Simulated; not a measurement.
# C3H3NSi: a spread of methods and bases, part 2 of 2

Gaussian basis; the settings change from run to run. Earlier steps stand in the parts before.

### 9 revPBE0/def2-TZVPD

Options: atoms shaken by 0.03 Å, D3(BJ) dispersion.

The input, in.yaml:

```yaml
crystal:
  periodic: [false, false, false]
  atoms:
    - {symbol: C, position_ang: [0.646081, 0.128560, 2.210433]}
    - {symbol: C, position_ang: [0.435965, -0.064823, 1.013677]}
    - {symbol: Si, position_ang: [0.200749, -0.439789, -0.700598]}
    - {symbol: C, position_ang: [-1.128814, 0.624121, -1.438607]}
    - {symbol: N, position_ang: [-1.987429, 1.264543, -1.825481]}
    - {symbol: H, position_ang: [0.695672, 0.481225, 3.220095]}
    - {symbol: H, position_ang: [1.461497, -0.129308, -1.548159]}
    - {symbol: H, position_ang: [-0.250003, -1.823133, -0.984776]}
basis:
  gaussian: {orbitals: def2-TZVPD}
hamiltonian: {xc: {name: revPBE0}, dispersion: d3bj}
output: {forces: true}
```

Run with:

```console
> dft run in.yaml --threads 2 --pin off --events-out ev --progress --plain --max-ram 4352MiB
```

What it wrote:

```text
Functional definition: revPBE0
  name "revPBE0"
  cite "Zhang & Yang, Phys. Rev. Lett. 80, 890 (1998) doi:10.1103/PhysRevLett.80.890"
  cite "Adamo & Barone, J. Chem. Phys. 110, 6158 (1999) doi:10.1063/1.478522"
  cite "Perdew, Burke & Ernzerhof, Phys. Rev. Lett. 77, 3865 (1996) doi:10.1103/PhysRevLett.77.3865"
  parameter a = 0.25
  parameter kappa = 1.245
  parameter beta = 0.06672455060314922
  exchange = (1 - a)*pbe_x(kappa = kappa, mu = beta*pi^2/3) + a*exact_x
  correlation = pbe_c(beta = beta)
1150 factors; their error is unknown
mean field evaluation 1: about -12516.5250 eV, gradient 5.5e1 eV
mean field evaluation 2: about -12510.4709 eV, gradient 7.3e1 eV
mean field evaluation 4: about -12523.2174 eV, gradient 4.8e0 eV
mean field evaluation 8: about -12523.2684 eV, gradient 1.3e-1 eV
mean field evaluation 16: about -12523.2851 eV, gradient 1.5e-4 eV
mean field -12523.28514641 eV, -460.2222405431 hartree, gradient 2.6e-5 eV, S^2 0.000000; 0 other end points of the search recorded, 0 dependent functions left out
the calculation of the forces begins
reference -12523.28519246 eV, -460.2222422355 hartree; 21, 21 occupied and 197, 197 virtual orbitals, 1150 factors
Total energy: -12523.65838639 eV, -460.2359568594 hartree
Atom 0 at     0.646081     0.128560     2.210433 Å, force    -0.712200     0.162035    -2.120180 eV/Å
Atom 1 at     0.435965    -0.064823     1.013677 Å, force     0.557651     0.321935     3.070096 eV/Å
Atom 2 at     0.200749    -0.439789    -0.700598 Å, force     0.756404    -0.066913    -2.118868 eV/Å
Atom 3 at    -1.128814     0.624121    -1.438607 Å, force     1.335603    -0.967800     1.000213 eV/Å
Atom 4 at    -1.987429     1.264543    -1.825481 Å, force    -1.383730     1.059490    -0.750437 eV/Å
Atom 5 at     0.695672     0.481225     3.220095 Å, force     0.192120    -0.283955    -0.019821 eV/Å
Atom 6 at     1.461497    -0.129308    -1.548159 Å, force    -0.819424    -0.227505     0.714749 eV/Å
Atom 7 at    -0.250003    -1.823133    -0.984776 Å, force     0.073576     0.002713     0.224248 eV/Å
Dipole moment:     0.528356    -0.335753     0.536610 e Å
```

It took 6 s on 2 threads of Arm Neoverse V2, shared host; peak memory 0.49 GiB.

Largest force 3.137 eV/Å, dipole 3.96 D.

### 10 RPBE/6-31++G**

This run has D3(BJ) with three-body dispersion, high accuracy.

The input, in.yaml:

```yaml
crystal:
  periodic: [false, false, false]
  atoms:
    - {symbol: C, position_ang: [0.603334, 0.178255, 2.174257]}
    - {symbol: C, position_ang: [0.441189, -0.068810, 1.006200]}
    - {symbol: Si, position_ang: [0.211834, -0.454153, -0.748155]}
    - {symbol: C, position_ang: [-1.143976, 0.617035, -1.406263]}
    - {symbol: N, position_ang: [-1.986968, 1.276134, -1.831467]}
    - {symbol: H, position_ang: [0.744657, 0.399189, 3.208058]}
    - {symbol: H, position_ang: [1.430828, -0.146391, -1.524339]}
    - {symbol: H, position_ang: [-0.208696, -1.858357, -0.933992]}
basis:
  gaussian: {orbitals: "6-31++G**"}
hamiltonian: {xc: {name: RPBE}, dispersion: d3bjatm}
accuracy: high
output: {forces: true}
```

Launched as before.

What it wrote:

```text
Functional definition: RPBE
  name "RPBE"
  cite "Hammer, Hansen & Nørskov, Phys. Rev. B 59, 7413 (1999) doi:10.1103/PhysRevB.59.7413"
  cite "Perdew, Burke & Ernzerhof, Phys. Rev. Lett. 77, 3865 (1996) doi:10.1103/PhysRevLett.77.3865"
  parameter kappa = 0.804
  parameter beta = 0.06672455060314922
  exchange = rpbe_x(kappa = kappa, mu = beta*pi^2/3)
  correlation = pbe_c(beta = beta)
2308 factors; integrals over basis functions are off by at most 3.6e-9 eV
mean field evaluation 1: about -12514.1151 eV, gradient 6.3e1 eV
mean field evaluation 2: about -12492.6303 eV, gradient 1.1e2 eV
mean field evaluation 4: about -12524.3077 eV, gradient 1.2e1 eV
mean field evaluation 8: about -12524.6199 eV, gradient 4.6e-1 eV
mean field evaluation 16: about -12524.6154 eV, gradient 2.2e-5 eV
mean field -12524.61535086 eV, -460.2711246550 hartree, gradient 4.9e-8 eV, S^2 0.000000; 0 other end points of the search recorded, 0 dependent functions left out
the calculation of the forces begins
reference -12524.61535675 eV, -460.2711248712 hartree; 21, 21 occupied and 96, 96 virtual orbitals, 2308 factors
Total energy: -12525.65756009 eV, -460.3094251376 hartree
Atom 0 at     0.603334     0.178255     2.174257 Å, force     0.277648     0.415088     1.975803 eV/Å
Atom 1 at     0.441189    -0.068810     1.006200 Å, force    -0.278166    -0.438714    -2.045429 eV/Å
Atom 2 at     0.211834    -0.454153    -0.748155 Å, force     0.006133     0.001470     0.019348 eV/Å
Atom 3 at    -1.143976     0.617035    -1.406263 Å, force     2.161442    -1.694240     1.082638 eV/Å
Atom 4 at    -1.986968     1.276134    -1.831467 Å, force    -2.346366     1.835942    -1.183132 eV/Å
Atom 5 at     0.744657     0.399189     3.208058 Å, force     0.041701     0.072232     0.325675 eV/Å
Atom 6 at     1.430828    -0.146391    -1.524339 Å, force     0.199387     0.040442    -0.134562 eV/Å
Atom 7 at    -0.208696    -1.858357    -0.933992 Å, force    -0.061778    -0.232219    -0.040341 eV/Å
Dipole moment:     0.532689    -0.364325     0.421720 e Å
```

It took 6.5 s on 2 threads of Arm Neoverse V2, shared host.

Largest force 3.206 eV/Å, dipole 3.70 D.

### 11 All runs side by side

```csv
level,charge,multiplicity,geometry,functions,energy (eV),time
SPW92/cc-pVDZ,-1,2,shaken,89,-12448.991,4.6 s
B2GP-PLYP/6-31++G**,0,1,relaxed,117,-12514.678,7.5 s
rPW86-PBE/aug-cc-pVTZ,0,1,shaken,303,-12543.790,5.5 s
BHLYP/6-31++G**,0,1,shaken,117,-12521.873,2.8 s
B2GP-PLYP/def2-mTZVPP,1,2,shaken,123,-12502.404,30 s
B3LYP/cc-pVTZ,0,1,relaxed,196,-12527.821,2.7 s
B3LYP/cc-pVTZ,0,1,shaken,196,-12526.821,2.5 s
revPBE0/def2-TZVPD,0,1,shaken,218,-12523.658,6 s
RPBE/6-31++G**,0,1,relaxed,117,-12525.658,6.5 s
```

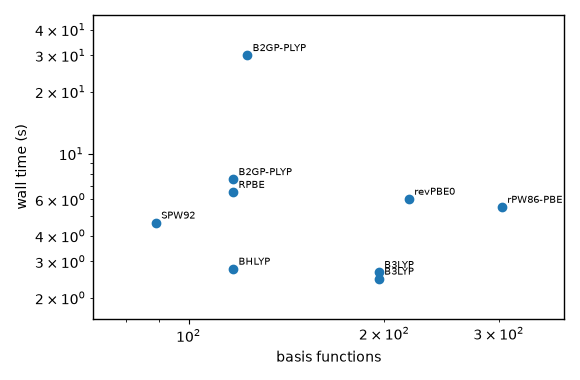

Wall time against the number of basis functions (shared host).

### 12 Outcome

What follows sums up all 2 parts.

| quantity | value |
| --- | --- |
| runs | 9 |
| quickest | B3LYP/cc-pVTZ, 2.5 s |
| slowest | B2GP-PLYP/def2-mTZVPP, 30 s |
| spread of total energies, same state and geometry | 13.1 eV |
| dipole, same state and geometry | 3.70 to 3.84 D |

What this shows: Run time spans a factor of 12, from B3LYP/cc-pVTZ to B2GP-PLYP/def2-mTZVPP. The jobs differ in tasks and options as well as level. Total energies at one charge and spin differ by 13 eV between levels, so only differences within one level mean anything. At the PBE0-D4/def2-TZVP geometry and in the same state, runs without warnings or point charges leave forces up to 3.21 eV/Å (RPBE/6-31++G**), against 5.9 eV/Å where the atoms were moved. At that geometry and state the dipole changes by 4 % between the lowest and highest value.
